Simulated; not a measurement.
## Elastic-constant calculation of AlP

AlP (2 atoms in the cell), computed with DFT, LDA, PAW with the program's default frozen-core files, scalar-relativistic; elastic constants from stresses of strained cells, no spin polarisation.

The structure derives from an entry of the Crystallography Open Database. It belongs to a series of runs on one base structure; here: ions clamped, PAW files. Figures and captions count atoms from 1; the log counts them from 0 in places.

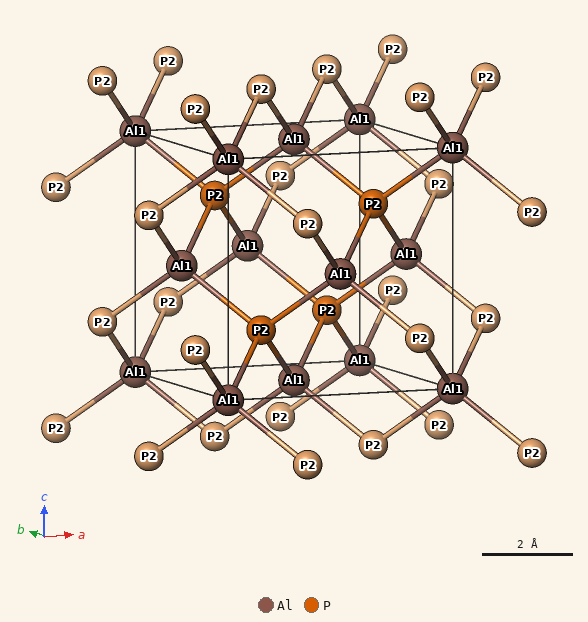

Figure 1. The input geometry (ball-and-stick view of the cell 4 times as large as that of the calculation, set on its symmetry axes, seen slightly off an axis; neighbours outside the cell are drawn fainter; atoms are numbered from 1 in the order of the input).

### Input file
```yaml
crystal:
  lattice:
    - [0.0, 2.71692597136, 2.71692597136]
    - [2.71692597136, 0.0, 2.71692597136]
    - [2.71692597136, 2.71692597136, 0.0]
  atoms:
    - { symbol: Al, position: [0.0, 0.0, 0.0] }
    - { symbol: P, position: [0.75, 0.75, 0.75] }
kpoints:
  mp_grid: { grid: [8, 8, 8] }
scf:
  occupations: { method: fixed }
hamiltonian:
  xc: lda
  pseudopotentials: { kind: paw }
elastic:
  mode: clamped_ion
  stencil: four_point
  amplitude: 0.003
```

Run on 1 thread of Arm Neoverse V1, 24 GiB of memory available, shared host.

Command:
```bash
dft run input.yaml --threads 1 --pin off --max-ram 2560MiB --backend cpu --events-out ev --progress --plain --runs-dir out
```

### What the program printed
```
Engine: dft, aarch64-unknown-linux-gnu
Pseudopotentials: kind: paw
Pseudopotential: Al, paw, valence charge 3, recommended cutoff 420 eV (normal), Al.paw
Pseudopotential: P, paw, valence charge 5, recommended cutoff 420 eV (normal), P.paw
Functional definition: SPW92
  exchange = slater_x
  correlation = pw_c
Crystal: 2 atoms, lattice volume = 40.111 Å³
Basis set: ecut = 420 eV, 749 PW (Γ)
Bands: 8, of which v1, the nominal top of the filled ones, is band 4 counted from 1 (3 counted from 0)
Symmetry: 24 space group operations
Space group: F-43m (ITA 216), of the structure as read, at distance tolerance 3.4e-5 Å
k-points: 29 of 512 (time reversal used)
Non-local potential: Al, projectors of the file, l = 0: 2, l = 1: 2, l = 2: 1
Non-local potential: P, projectors of the file, l = 0: 2, l = 1: 2, l = 2: 2
PAW form: soft (Blöchl's): semilocal exchange-correlation on the pseudo side does not see the compensation charge
PAW frozen core: Al, regenerated for the run's functional, and the local potential with it (the file was generated under x = pbe(κ = 0.804, μ = 0.2195149727645171), c = pbe(β = 0.06672455060314922))
PAW frozen core: P, regenerated for the run's functional, and the local potential with it (the file was generated under x = pbe(κ = 0.804, μ = 0.2195149727645171), c = pbe(β = 0.06672455060314922))
PAW one-centre angular grid: Al, 110 points (default); XC on 64 Gauss nodes
PAW one-centre angular grid: P, 110 points (default); XC on 64 Gauss nodes
Initial density: superposition of atomic densities (neutral atoms: chi_scale 0, normalization atom), corrected by the library's trained network
Initial wavefunctions: pseudopotential atomic-orbital guess
Functional: x = slater, c = lda
SCF iter   1: F=—  HF=-1240.043648 eV  |F-HF|=—  |Δ(HF+E_count)|=         —  Δρ=4.28e-3  dr2=7.29e-3  ethr=1.77e-3  ⟨swp⟩=5.3  Hψ=1703  notcnv=0  defer=51
preconditioner: auto → none  [insulator: Δε(μ)=1.383 eV  Ē_g=9.935 eV  n_scr=8 (ndim 8)  ℏωp=16.6 eV  f_vac=0.000  ε∞_Penn≈3.8]
SCF iter   2: F=—  HF=-1240.041560 eV  |F-HF|=—  |Δ(HF+E_count)|=   2.09e-3  Δρ=1.93e-3  dr2=8.98e-4  ethr=9.11e-5  ⟨swp⟩=2.7  Hψ=590  notcnv=0  defer=52
SCF iter   3: F=—  HF=-1240.041357 eV  |F-HF|=—  |Δ(HF+E_count)|=   2.04e-4  Δρ=4.91e-4  dr2=8.30e-5  ethr=1.12e-5  ⟨swp⟩=2.6  Hψ=361  notcnv=0  defer=52
SCF iter   4: F=—  HF=-1240.041344 eV  |F-HF|=—  |Δ(HF+E_count)|=   1.26e-5  Δρ=3.20e-5  dr2=3.84e-7  ethr=1.04e-6  ⟨swp⟩=2.1  Hψ=324  notcnv=0  defer=49
SCF iter   5: F=—  HF=-1240.041343 eV  |F-HF|=—  |Δ(HF+E_count)|=   1.49e-6  Δρ=9.02e-6  dr2=2.55e-8  ethr=4.81e-9  ⟨swp⟩=2.1  Hψ=352  notcnv=0  defer=38
SCF iter   6: F=—  HF=-1240.041343 eV  |F-HF|=—  |Δ(HF+E_count)|=   1.13e-8  Δρ=5.77e-7  dr2=1.96e-10  ethr=3.19e-10  ⟨swp⟩=2.6  Hψ=348  notcnv=0  defer=38
SCF iter   7: F=—  HF=-1240.041343 eV  |F-HF|=—  |Δ(HF+E_count)|=  4.27e-11  Δρ=7.36e-8  dr2=2.94e-12  ethr=2.45e-12  ⟨swp⟩=2.8  Hψ=365  notcnv=0  defer=38
SCF iter   8: F=-1240.041343 eV  HF=-1240.041343 eV  |F-HF|=4.55e-13  |Δ(HF+E_count)|=  4.55e-13  Δρ=6.78e-9  dr2=2.38e-14  ethr=1.00e-12  ⟨swp⟩=9.1  Hψ=1683  notcnv=0
SCF 1 converged in 8 iterations: F = -1240.041343 eV  dr2 = 2.38e-14
  greatest PAW one-centre occupation: 0.777 electrons in one spin orbital (limit 2), on the P atom at site 1 (counted from 0), in its partial waves of l = 0
Crystal: 2 atoms, lattice volume = 39.870 Å³
Symmetry: 8 space group operations
k-points: 59 of 512 (time reversal used)
Initial density: handed on by an earlier stage of this run
Initial wavefunctions: those handed on with the density
iter 1 solved again at ethr=1.40e-6 eV; its pass at ethr=3.10e-3 eV (dr2=1.12e-4 eV) is discarded
SCF iter   1: F=—  HF=-1240.040787 eV  |F-HF|=—  |Δ(HF+E_count)|=         —  Δρ=4.64e-4  dr2=1.22e-4  ethr=1.40e-6  ⟨swp⟩=3.3  Hψ=3806  notcnv=0  defer=116
preconditioner: auto → none  [insulator: Δε(μ)=1.376 eV  Ē_g=9.984 eV  n_scr=8 (ndim 8)  ℏωp=16.6 eV  f_vac=0.000  ε∞_Penn≈3.8]
SCF iter   2: F=—  HF=-1240.040747 eV  |F-HF|=—  |Δ(HF+E_count)|=   3.90e-5  Δρ=1.79e-4  dr2=1.22e-5  ethr=1.40e-6  ⟨swp⟩=2.2  Hψ=708  notcnv=0  defer=99
SCF iter   3: F=—  HF=-1240.040745 eV  |F-HF|=—  |Δ(HF+E_count)|=   2.78e-6  Δρ=5.17e-5  dr2=1.08e-6  ethr=1.52e-7  ⟨swp⟩=2.0  Hψ=650  notcnv=0  defer=92
SCF iter   4: F=—  HF=-1240.040744 eV  |F-HF|=—  |Δ(HF+E_count)|=   4.39e-7  Δρ=1.12e-5  dr2=3.15e-8  ethr=1.35e-8  ⟨swp⟩=2.5  Hψ=715  notcnv=0  defer=92
SCF iter   5: F=—  HF=-1240.040744 eV  |F-HF|=—  |Δ(HF+E_count)|=  4.88e-10  Δρ=5.43e-7  dr2=8.21e-11  ethr=3.93e-10  ⟨swp⟩=2.3  Hψ=652  notcnv=0  defer=92
SCF iter   6: F=—  HF=-1240.040744 eV  |F-HF|=—  |Δ(HF+E_count)|=  4.07e-11  Δρ=9.46e-8  dr2=3.40e-12  ethr=1.03e-12  ⟨swp⟩=2.6  Hψ=781  notcnv=0  defer=92
SCF iter   7: F=-1240.040744 eV  HF=-1240.040744 eV  |F-HF|=0.00e0  |Δ(HF+E_count)|=  9.09e-13  Δρ=1.20e-8  dr2=6.17e-14  ethr=1.00e-12  ⟨swp⟩=3.9  Hψ=1988  notcnv=0
SCF 2 converged in 7 iterations: F = -1240.040744 eV  dr2 = 6.17e-14
  greatest PAW one-centre occupation: 0.778 electrons in one spin orbital (limit 2), on the P atom at site 1 (counted from 0), in its partial waves of l = 0
Crystal: 2 atoms, lattice volume = 40.352 Å³
Basis set: ecut = 420 eV, 773 PW (Γ)
iter 1 solved again at ethr=1.87e-10 eV; its pass at ethr=3.10e-3 eV (dr2=1.50e-8 eV) is discarded
SCF iter   1: F=—  HF=-1240.040757 eV  |F-HF|=—  |Δ(HF+E_count)|=         —  Δρ=7.67e-6  dr2=1.67e-8  ethr=1.87e-10  ⟨swp⟩=3.6  Hψ=3752  notcnv=0  defer=83
preconditioner: auto → none  [insulator: Δε(μ)=1.411 eV  Ē_g=9.923 eV  n_scr=8 (ndim 8)  ℏωp=16.5 eV  f_vac=0.000  ε∞_Penn≈3.8]
SCF iter   2: F=—  HF=-1240.040757 eV  |F-HF|=—  |Δ(HF+E_count)|=   3.11e-9  Δρ=3.65e-6  dr2=3.00e-9  ethr=1.87e-10  ⟨swp⟩=2.0  Hψ=669  notcnv=0  defer=83
SCF iter   3: F=—  HF=-1240.040757 eV  |F-HF|=—  |Δ(HF+E_count)|=   1.74e-9  Δρ=8.43e-7  dr2=2.64e-10  ethr=3.76e-11  ⟨swp⟩=1.3  Hψ=525  notcnv=0  defer=83
SCF iter   4: F=—  HF=-1240.040757 eV  |F-HF|=—  |Δ(HF+E_count)|=  1.14e-12  Δρ=1.06e-7  dr2=2.62e-12  ethr=3.30e-12  ⟨swp⟩=2.7  Hψ=717  notcnv=0  defer=83
SCF iter   5: F=-1240.040757 eV  HF=-1240.040757 eV  |F-HF|=4.55e-13  |Δ(HF+E_count)|=  1.36e-12  Δρ=9.79e-9  dr2=2.10e-14  ethr=1.00e-12  ⟨swp⟩=3.9  Hψ=1996  notcnv=0
SCF 3 converged in 5 iterations: F = -1240.040757 eV  dr2 = 2.10e-14
Crystal: 2 atoms, lattice volume = 40.231 Å³
SCF iter   1: F=—  HF=-1240.041199 eV  |F-HF|=—  |Δ(HF+E_count)|=         —  Δρ=1.18e-6  dr2=3.00e-11  ethr=1.00e-12  ⟨swp⟩=7.4  Hψ=3733  notcnv=0  defer=101
preconditioner: auto → none  [insulator: Δε(μ)=1.415 eV  Ē_g=9.938 eV  n_scr=8 (ndim 8)  ℏωp=16.6 eV  f_vac=0.000  ε∞_Penn≈3.8]
SCF iter   2: F=—  HF=-1240.041199 eV  |F-HF|=—  |Δ(HF+E_count)|=  3.59e-10  Δρ=5.93e-7  dr2=7.58e-12  ethr=3.75e-13 (applied; sched 1.00e-12)  ⟨swp⟩=1.0  Hψ=945  notcnv=0  defer=101
SCF iter   3: F=-1240.041199 eV  HF=-1240.041199 eV  |F-HF|=2.27e-13  |Δ(HF+E_count)|=  1.21e-10  Δρ=7.05e-9  dr2=2.64e-14  ethr=1.00e-12  ⟨swp⟩=3.9  Hψ=1950  notcnv=0
SCF 4 converged in 3 iterations: F = -1240.041199 eV  dr2 = 2.64e-14
Crystal: 2 atoms, lattice volume = 39.991 Å³
SCF iter   1: F=—  HF=-1240.041196 eV  |F-HF|=—  |Δ(HF+E_count)|=         —  Δρ=8.42e-7  dr2=2.56e-11  ethr=1.00e-12  ⟨swp⟩=8.7  Hψ=3755  notcnv=0  defer=68
preconditioner: auto → none  [insulator: Δε(μ)=1.393 eV  Ē_g=9.968 eV  n_scr=8 (ndim 8)  ℏωp=16.6 eV  f_vac=0.000  ε∞_Penn≈3.8]
SCF iter   2: F=—  HF=-1240.041196 eV  |F-HF|=—  |Δ(HF+E_count)|=  1.04e-10  Δρ=4.24e-7  dr2=6.47e-12  ethr=3.20e-13 (applied; sched 1.00e-12)  ⟨swp⟩=1.0  Hψ=944  notcnv=0  defer=68
SCF iter   3: F=—  HF=-1240.041196 eV  |F-HF|=—  |Δ(HF+E_count)|=  3.55e-11  Δρ=1.67e-8  dr2=1.60e-13  ethr=8.09e-14 (applied; sched 1.00e-12)  ⟨swp⟩=2.1  Hψ=709  notcnv=0  defer=68
SCF iter   4: F=-1240.041196 eV  HF=-1240.041196 eV  |F-HF|=0.00e0  |Δ(HF+E_count)|=  2.27e-13  Δρ=2.38e-9  dr2=1.14e-15  ethr=1.00e-12  ⟨swp⟩=5.0  Hψ=1549  notcnv=0
SCF 5 converged in 4 iterations: F = -1240.041196 eV  dr2 = 1.14e-15
Symmetry: 4 space group operations
k-points: 95 of 512 (time reversal used)
iter 1 solved again at ethr=1.07e-6 eV; its pass at ethr=3.10e-3 eV (dr2=8.57e-5 eV) is discarded
SCF iter   1: F=—  HF=-1240.040998 eV  |F-HF|=—  |Δ(HF+E_count)|=         —  Δρ=4.58e-4  dr2=1.26e-4  ethr=1.07e-6  ⟨swp⟩=2.3  Hψ=5873  notcnv=0  defer=190
preconditioner: auto → none  [insulator: Δε(μ)=1.413 eV  Ē_g=9.952 eV  n_scr=8 (ndim 8)  ℏωp=16.6 eV  f_vac=0.000  ε∞_Penn≈3.8]
SCF iter   2: F=—  HF=-1240.040946 eV  |F-HF|=—  |Δ(HF+E_count)|=   5.14e-5  Δρ=1.23e-4  dr2=6.20e-6  ethr=1.07e-6  ⟨swp⟩=2.1  Hψ=1086  notcnv=0  defer=133
SCF iter   3: F=—  HF=-1240.040944 eV  |F-HF|=—  |Δ(HF+E_count)|=   2.41e-6  Δρ=2.88e-5  dr2=1.76e-7  ethr=7.75e-8  ⟨swp⟩=2.7  Hψ=1155  notcnv=0  defer=133
SCF iter   4: F=—  HF=-1240.040944 eV  |F-HF|=—  |Δ(HF+E_count)|=   3.12e-7  Δρ=7.07e-6  dr2=9.11e-9  ethr=2.20e-9  ⟨swp⟩=2.6  Hψ=1120  notcnv=0  defer=121
SCF iter   5: F=—  HF=-1240.040944 eV  |F-HF|=—  |Δ(HF+E_count)|=   3.46e-9  Δρ=2.76e-7  dr2=2.24e-11  ethr=1.14e-10  ⟨swp⟩=2.2  Hψ=1086  notcnv=0  defer=121
SCF iter   6: F=—  HF=-1240.040944 eV  |F-HF|=—  |Δ(HF+E_count)|=  1.18e-11  Δρ=2.82e-8  dr2=3.74e-13  ethr=2.81e-13 (applied; sched 1.00e-12)  ⟨swp⟩=2.5  Hψ=1161  notcnv=0  defer=121
SCF iter   7: F=-1240.040944 eV  HF=-1240.040944 eV  |F-HF|=2.27e-13  |Δ(HF+E_count)|=    0.00e0  Δρ=1.01e-8  dr2=6.02e-14  ethr=1.00e-12  ⟨swp⟩=5.0  Hψ=2562  notcnv=0
SCF 6 converged in 7 iterations: F = -1240.040944 eV  dr2 = 6.02e-14
iter 1 solved again at ethr=3.58e-11 eV; its pass at ethr=3.10e-3 eV (dr2=2.86e-9 eV) is discarded
SCF iter   1: F=—  HF=-1240.040944 eV  |F-HF|=—  |Δ(HF+E_count)|=         —  Δρ=4.08e-6  dr2=3.02e-9  ethr=3.58e-11  ⟨swp⟩=3.6  Hψ=6071  notcnv=0  defer=109
preconditioner: auto → none  [insulator: Δε(μ)=1.406 eV  Ē_g=9.952 eV  n_scr=8 (ndim 8)  ℏωp=16.6 eV  f_vac=0.000  ε∞_Penn≈3.8]
SCF iter   2: F=—  HF=-1240.040944 eV  |F-HF|=—  |Δ(HF+E_count)|=  5.65e-10  Δρ=1.86e-6  dr2=3.06e-10  ethr=3.58e-11  ⟨swp⟩=2.3  Hψ=1154  notcnv=0  defer=109
SCF iter   3: F=—  HF=-1240.040944 eV  |F-HF|=—  |Δ(HF+E_count)|=  3.88e-10  Δρ=5.60e-7  dr2=4.89e-11  ethr=3.82e-12  ⟨swp⟩=2.0  Hψ=1068  notcnv=0  defer=109
SCF iter   4: F=-1240.040944 eV  HF=-1240.040944 eV  |F-HF|=4.55e-13  |Δ(HF+E_count)|=  2.75e-11  Δρ=2.44e-8  dr2=9.73e-14  ethr=1.00e-12  ⟨swp⟩=4.5  Hψ=3384  notcnv=0
SCF 7 converged in 4 iterations: F = -1240.040944 eV  dr2 = 9.73e-14
SCF iter   1: F=—  HF=-1240.041241 eV  |F-HF|=—  |Δ(HF+E_count)|=         —  Δρ=5.33e-7  dr2=1.00e-11  ethr=1.00e-12  ⟨swp⟩=7.1  Hψ=5933  notcnv=0  defer=142
preconditioner: auto → none  [insulator: Δε(μ)=1.413 eV  Ē_g=9.953 eV  n_scr=8 (ndim 8)  ℏωp=16.6 eV  f_vac=0.000  ε∞_Penn≈3.8]
SCF iter   2: F=—  HF=-1240.041241 eV  |F-HF|=—  |Δ(HF+E_count)|=  4.87e-11  Δρ=2.68e-7  dr2=2.54e-12  ethr=1.25e-13 (applied; sched 1.00e-12)  ⟨swp⟩=1.2  Hψ=1540  notcnv=0  defer=142
SCF iter   3: F=-1240.041241 eV  HF=-1240.041241 eV  |F-HF|=4.55e-13  |Δ(HF+E_count)|=  1.68e-11  Δρ=5.62e-9  dr2=1.74e-14  ethr=1.00e-12  ⟨swp⟩=3.5  Hψ=3033  notcnv=0
SCF 8 converged in 3 iterations: F = -1240.041241 eV  dr2 = 1.74e-14
SCF iter   1: F=—  HF=-1240.041241 eV  |F-HF|=—  |Δ(HF+E_count)|=         —  Δρ=5.33e-7  dr2=1.01e-11  ethr=1.00e-12  ⟨swp⟩=7.5  Hψ=6082  notcnv=0  defer=155
SCF iter   2: F=—  HF=-1240.041241 eV  |F-HF|=—  |Δ(HF+E_count)|=  4.89e-11  Δρ=2.68e-7  dr2=2.53e-12  ethr=1.26e-13 (applied; sched 1.00e-12)  ⟨swp⟩=1.4  Hψ=1579  notcnv=0  defer=155
SCF iter   3: F=-1240.041241 eV  HF=-1240.041241 eV  |F-HF|=2.27e-13  |Δ(HF+E_count)|=  1.71e-11  Δρ=4.09e-9  dr2=6.95e-15  ethr=1.00e-12  ⟨swp⟩=3.5  Hψ=3035  notcnv=0
SCF 9 converged in 3 iterations: F = -1240.041241 eV  dr2 = 6.95e-15
SCF converged after 8 iterations
Free energy (F): -1240.041343 eV
Harris-Foulkes:  -1240.041343 eV  (|F-HF|=4.55e-13)
Internal energy: -1240.041343 eV  (E = F + TS)
E sigma→0 (E₀):  -1240.041343 eV
Fermi energy:    5.005033 eV
--- Per-component energies (eV) ---
  E_band       = 4.081358
  E_kinetic    = 94.525219
  E_local      = -83.061486  (includes V_loc(G=0)·N_el)
  E_nonlocal   = 46.744550
  E_hartree    = 24.522907
  E_xc         = -100.920243
  E_vxc        = -90.673468  (∫ρ·V_xc dr)
  E_paw        = -983.601396  (= ΣΔE_a)
  E_vpaw       = -12.499273  (= ΣTr[D̂ρ^β])
  E_aug_tail   = -0.000001  (compensation charges beyond the density's cutoff)
  E_ewald      = -238.423962
  E_core_change = 0.173068  (= ΣΔE_core)
  E_smearing   = -0.000000  (= −TS)
  E_closure    = -0.000000  (closes the sum)
  Σ components = -1240.041343   (vs F -1240.041343, Δ=0.00e0)
--- Forces (eV/Å), atoms counted from 1 ---
  atom   1  Al    -0.00000000     0.00000000    -0.00000000
  atom   2  P      0.00000000    -0.00000000     0.00000000
  max |Σ_I F_I| component: 3.70e-17 eV/Å
--- Stress (GPa, compression-positive) ---
        0.004154      -0.000000      -0.000000
       -0.000000       0.004154       0.000000
       -0.000000       0.000000       0.004154
  P = ⅓ Tr σ = 0.0042 GPa (0.042 kbar)
--- Band table (eV; the first three rows and the last of 29) ---
  k-point 0: bands = ["-6.5862", "5.0050", "5.0050", "5.0050", "8.2339", "9.5002", "9.5002", "9.5002"]
  k-point 1: bands = ["-6.4103", "3.7534", "4.8536", "4.8536", "8.6447", "9.7867", "9.7867", "10.0337"]
  k-point 2: bands = ["-5.9139", "1.7703", "4.5546", "4.5546", "8.2432", "10.0880", "10.0880", "11.8735"]
  k-point 28: bands = ["-4.1203", "0.0113", "1.7423", "2.1095", "9.2247", "10.9144", "11.0217", "11.3065"]
--- Elastic constants: 2 strain directions × 4 members + reference (group order 24) ---
  dense FFT box of the reference and of every strained cell: 27×27×27
  strains applied: 11, 23; error gains: componentwise 1.00 (the most a stress slope's error grows in a printed constant), spectral 1.73 (1 for all six strains in a standard setting)
  C = ∂σ_k/∂η_j (tension-positive GPa; Voigt order 11 22 33 23 13 12):
       132.556     68.838     68.838      0.000      0.000     -0.000
        68.838    132.556     68.838      0.000      0.000      0.000
        68.838     68.838    132.556      0.000      0.000     -0.000
        -0.000      0.000      0.000     90.418      0.000      0.000
         0.000      0.000      0.000      0.000     90.418      0.000
        -0.000      0.000     -0.000      0.000      0.000     90.418
  reference stress σ⁰ (GPa):     -0.004     -0.004     -0.004     -0.000      0.000      0.000
  C* (energy form; C + prestress term) asymmetry max|C*_kj − C*_jk| = 1.421e-14 GPa — a small one proves nothing (zero by symmetry where the batch's group is 432, −43m or m−3m); a large one is finite-difference/SCF noise where every solve meets its electron count
  moduli (Voigt/Reuss/Hill, GPa): K = 90.08/90.08/90.08   G = 66.99/52.11/59.55   E = 146.39   ν = 0.229
  mechanically stable: yes (min eigenvalue of sym C = 63.72 GPa)
  strain η (Voigt 11):  stress-route row diagonal C_11 = 132.56 GPa, energy-path curvature d²(F+E_count+ΔE)/dδ²/Ω₀ = 132.61 GPa
    cells at ±δ against ±2δ: C11 132.56 and 132.59 GPa, apart by 0.02 % of the column's largest entry
         δ    σ_11 (GPa)             F (eV)   n_scf  n_hpsi   n_pw
    -6.000e-3      -0.8028       -1240.0407443       7    9748    797
    -3.000e-3      -0.4027       -1240.0411963       4    7407    801
     3.000e-3       0.3927       -1240.0411991       3    7077    817
     6.000e-3       0.7883       -1240.0407569       5    8110    817
  strain η (Voigt 23):  stress-route row diagonal C_44 = 90.42 GPa, energy-path curvature d²(F+E_count+ΔE)/dδ²/Ω₀ = 90.44 GPa
    cells at ±δ against ±2δ: C44 90.42 and 90.43 GPa, apart by 0.01 % of the column's largest entry
         δ    σ_23 (GPa)             F (eV)   n_scf  n_hpsi   n_pw
    -6.000e-3      -0.5426       -1240.0409436       7   14754    809
    -3.000e-3      -0.2713       -1240.0412409       3   11413    817
     3.000e-3       0.2713       -1240.0412409       3   11225    817
     6.000e-3       0.5426       -1240.0409436       4   12388    809
```

### File elastic.tsv
```
# convention: tension-positive GPa; Voigt order 11 22 33 23 13 12; engineering shear strains; stresses and constants hold the Pulay correction, whose part of sigma0, of c and of each member's stress the lines and columns named pulay_correction_..._gpa give (of
# sigma0_gpa = -4.1543363028e-3 -4.1543363028e-3 -4.1543363028e-3 -1.7602444991e-15 3.2425556563e-16 9.2644447322e-17
# pulay_correction_sigma0_gpa = -4.7288542822e-2 -4.7288542822e-2 -4.7288542822e-2 3.9581978226e-20 -3.3927409908e-20 -1.6963704954e-20
# c_energy_asymmetry_gpa = 1.4210854715e-14
# group_order = 24
# error_gain_componentwise = 1.0000000000e0	error_gain_spectral = 1.7320508076e0
# k_voigt_gpa = 9.0077216180e1	k_reuss_gpa = 9.0077216180e1	k_hill_gpa = 9.0077216180e1
# g_voigt_gpa = 6.6994583041e1	g_reuss_gpa = 5.2107329768e1	g_hill_gpa = 5.9550956404e1
# youngs_gpa = 1.4639237680e2	poisson = 2.2913539627e-1
# min_eigenvalue_gpa = 6.3717932290e1	stable = true
# k	c_k1_gpa	c_k2_gpa	c_k3_gpa	c_k4_gpa	c_k5_gpa	c_k6_gpa	c_energy_k1_gpa	c_energy_k2_gpa	c_energy_k3_gpa	c_energy_k4_gpa	c_energy_k5_gpa	c_energy_k6_gpa	pulay_correction_c_k1_gpa	pulay_correction_c_k2_gpa	pulay_correction_c_k3_gpa	pulay_correction_c_k4_gpa	pu
```

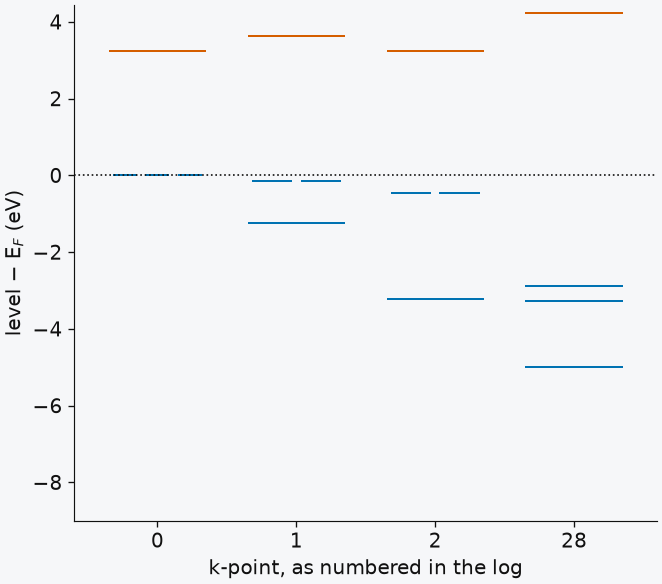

Figure 2. Kohn–Sham levels near the Fermi level (dotted) at the few k-points that the log prints; levels within 0.02 eV of each other stand side by side. Among these points the highest filled and lowest empty levels are 3.23 eV apart; the gap on the full mesh, 1.42 eV, has an edge at a point that isn't printed.

### Summary

| quantity | value |
| --- | --- |
| outcome | converged |
| space group (tolerance 0.01 Å) | F-43m (216) |
| electrons treated | 8 |
| free energy | −1240.0413 eV |
| Fermi energy | 5.005 eV |
| gap on the k-point mesh | 1.42 eV |
| pressure | 0.00 GPa |
| largest force (length of the vector) | under 0.001 eV/Å |
| wall time | 17 s |
| peak memory | 0.32 GiB |
